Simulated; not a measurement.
Be: single-point calculation

- system: Be (P6₃/mmc, 2 atoms in the cell)
- method: DFT PBE, scalar-relativistic, plane waves, PAW, no spin polarisation

The structure derives from an entry of the Crystallography Open Database.

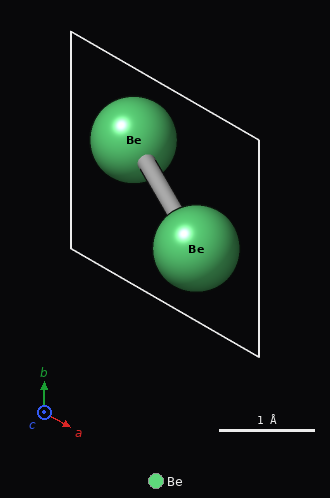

*The structure as given in the input (ball-and-stick view of the cell of the calculation, along the c axis).*

Input file
```yaml
crystal:
  lattice:
    - [2.2853, 0.0, 0.0]
    - [-1.14265, 1.9791278553, 0.0]
    - [0.0, 0.0, 3.5842]
  atoms:
    - { symbol: Be, position: [0.3333333333, 0.6666666667, 0.25] }
    - { symbol: Be, position: [0.6666666667, 0.3333333333, 0.75] }
basis:
  ecutwfc: 420
  fft_grid_basis: typed
kpoints:
  mp_grid: { grid: [18, 18, 10] }
hamiltonian:
  xc: pbe
scf:
  occupations: { method: gaussian, width: 0.05 }
  n_extra_bands: 6
output:
  forces: true
  stress: false
  eigenvalues: true
  bader: false
  write_density: false
  volumetric_format: npy
  band_densities:
    - { e_range: [-0.25, 0.25] }
    - { e_range: [-1.2, 0.0] }
    - { e_range: [0.0, 1.2] }
    - { e_range: [-11.38, -7.57] }
    - { e_range: [-7.57, -3.79] }
  dos:
    e_range: [-30, 8]
    de: 0.02
    method: { smearing: { sigma: 0.03, scheme: gaussian } }
    projected: { site_lists: { Be: [Be] } }
checkpoint:
  read: start.run
  write: ck
  compress: false
  write_wavefunctions: false
  write_every: 100000
```

Run on 1 thread of Arm Neoverse V1, 24 GiB of memory available, shared host.

Launch command:
```bash
dft run input.yaml --threads 1 --pin off --max-ram 2560MiB --backend cpu --events-out ev --progress --plain --runs-dir out
```

Log
```
scf.n_extra_bands = 6 over 2 filled bands (N_el = 4.0): the run solves 8 bands
Engine: dft, aarch64-unknown-linux-gnu
Pseudopotentials: kind: paw
Pseudopotential: Be, paw, valence charge 2, recommended cutoff 420 eV (normal), Be.paw
Functional definition: PBE
  parameter kappa = 0.804
  parameter beta = 0.06672455060314922
  exchange = pbe_x(kappa = kappa, mu = beta*pi^2/3)
  correlation = pbe_c(beta = beta)
Crystal: 2 atoms, lattice volume = 16.211 Å³
Basis set: ecut = 420 eV, 311 PW (Γ), exchange–correlation on 32×32×48 points (8 copies of the dense FFT grid, shifted against one another)
Bands: 8, of which v1, the nominal top of the filled ones, is band 2 counted from 1 (1 counted from 0)
Symmetry: 24 space group operations
Space group: P63/mmc (ITA 194), of the structure as read, at distance tolerance 2.5e-5 Å
k-points: 222 of 3240
Non-local potential: Be, projectors of the file, l = 0: 2, l = 1: 2, l = 2: 1
PAW form: soft (Blöchl's): semilocal exchange-correlation on the pseudo side does not see the compensation charge
PAW one-centre angular grid: Be, 110 points (default); XC on 64 Gauss nodes
Initial density: read from a saved state, or passed on in memory by an earlier SCF of this step, an earlier step, the calling program or the single point that the run made first
Stability of the state it starts from, as read at its close in the unpolarized treatment: not read negative (Ritz values of 1 − χ₀K, real part plus size of imaginary part, from 0.97 to 1.0, by its mixing steps under the symmetry group of the SCF that read it)
Initial wavefunctions: pseudopotential atomic-orbital guess
Functional: x = pbe(κ = 0.804, μ = 0.2195149727645171), c = pbe(β = 0.06672455060314922)
iter 1 solved again at ethr=1.46e-9 eV; its pass at ethr=3.10e-3 eV (dr2=5.84e-8 eV) is discarded
SCF iter   1: F=—  HF=-185.519648 eV  |F-HF|=—  |Δ(HF+E_count)|=         —  Δρ=5.18e-8  dr2=2.70e-13  ethr=1.46e-9  ⟨swp⟩=3.1  Hψ=18378  notcnv=0
eigensolver tolerance schedule: the retry pair's looser diagonalisation over-reported the residual by 216358.48 of it (diagonalisation noise at 0.11 of the residual, at the tolerance the schedule requests for it); recorded, not acted on — ethr = c·dr2/N_el stays at c = 1.0e-1
preconditioner: auto → none  [insulator: Δε(μ)=0.089 eV  Ē_g=15.201 eV  σ=0.050 eV  W_gap=0.58  n_scr=2 (ndim 8)  ℏωp=18.4 eV  f_vac=0.000  D(μ)=0.33/eV (n_scr^D=2)  ε∞_Penn≈2.5]
SCF iter   2: F=-185.519648 eV  HF=-185.519648 eV  |F-HF|=1.14e-13  |Δ(HF+E_count)|=  2.44e-11  Δρ=1.92e-8  dr2=3.13e-14  ethr=1.00e-12  ⟨swp⟩=3.1  Hψ=6358  notcnv=0
SCF 1 converged in 2 iterations: F = -185.519648 eV  dr2 = 3.13e-14
  greatest PAW one-centre occupation: 0.354 electrons in one spin orbital (limit 2), on the Be atom at site 1 (counted from 0), in its partial waves of l = 0
SCF converged after 2 iterations
Free energy (F): -185.519648 eV
Harris-Foulkes:  -185.519648 eV  (|F-HF|=1.14e-13)
Internal energy: -185.519232 eV  (E = F + TS)
E sigma→0 (E₀):  -185.519440 eV
Entropy (-TS):   -0.000417 eV (-0.208 meV/atom)
Fermi energy:    8.045891 eV
--- Per-component energies (eV) ---
  E_band       = 11.655789
  E_kinetic    = 41.441083
  E_local      = 5.455728  (includes V_loc(G=0)·N_el)
  E_nonlocal   = 8.765521
  E_hartree    = 0.081153
  E_xc         = -39.364017
  E_vxc        = -41.354000  (∫ρ·V_xc dr)
  E_paw        = -119.103496  (= ΣΔE_a)
  E_vpaw       = -2.814846  (= ΣTr[D̂ρ^β])
  E_aug_tail   = -0.000001  (compensation charges beyond the density's cutoff)
  E_ewald      = -82.795202
  E_smearing   = -0.000417  (= −TS)
  E_closure    = -0.000000  (closes the sum)
  Σ components = -185.519648   (vs F -185.519648, Δ=0.00e0)
--- Forces (eV/Å), atoms counted from 1 ---
  atom   1  Be     0.00000000    -0.00000000     0.00000000
  atom   2  Be     0.00000000     0.00000000     0.00000000
  max |Σ_I F_I| component: 1.48e-16 eV/Å
--- Band table (eV; the first three rows and the last of 222) ---
  k-point 0: bands = ["-3.3148", "3.5801", "8.9928", "23.4975", "23.4975", "26.3221", "26.3221", "28.4854"]
  k-point 1: bands = ["-3.2285", "3.0734", "9.6990", "23.5756", "23.5756", "26.2940", "26.2940", "27.8448"]
  k-point 2: bands = ["-2.9695", "2.0033", "11.3642", "23.8043", "23.8043", "26.1602", "26.1900", "26.1900"]
  k-point 221: bands = ["6.7746", "6.7746", "8.2662", "8.2662", "13.9646", "13.9646", "23.9233", "23.9233"]
--- Band densities, each state counted as filled ---
  window                                       electrons  max residual (eV)  cut levels
  e_range: [-0.25, 0.25]                        0.095062             5.7e-6           0
  e_range: [-1.2, 0]                            0.172840             2.1e-6           0
  e_range: [0, 1.2]                             0.258642             3.0e-5           0
  e_range: [-11.38, -7.57]                      0.856173             1.7e-6           0
  e_range: [-7.57, -3.79]                       1.695062             2.2e-6           0
```

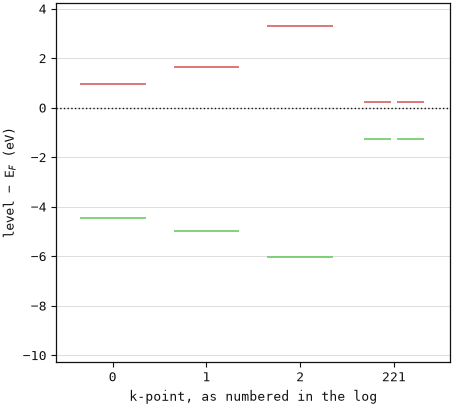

*Kohn–Sham levels near the Fermi level (dotted) at the few k-points that the log prints; levels within 0.02 eV of each other stand side by side.*

The system is metallic on the full mesh.

Summary

- outcome: converged
- space group (tolerance 0.01 Å): P6₃/mmc (194)
- electrons treated: 4
- free energy: −185.5196 eV
- Fermi energy: 8.046 eV
- gap on the k-point mesh: none (metallic)
- largest force (length of the vector): under 0.001 eV/Å
- wall time: 2.3 s
- peak memory: 0.28 GiB
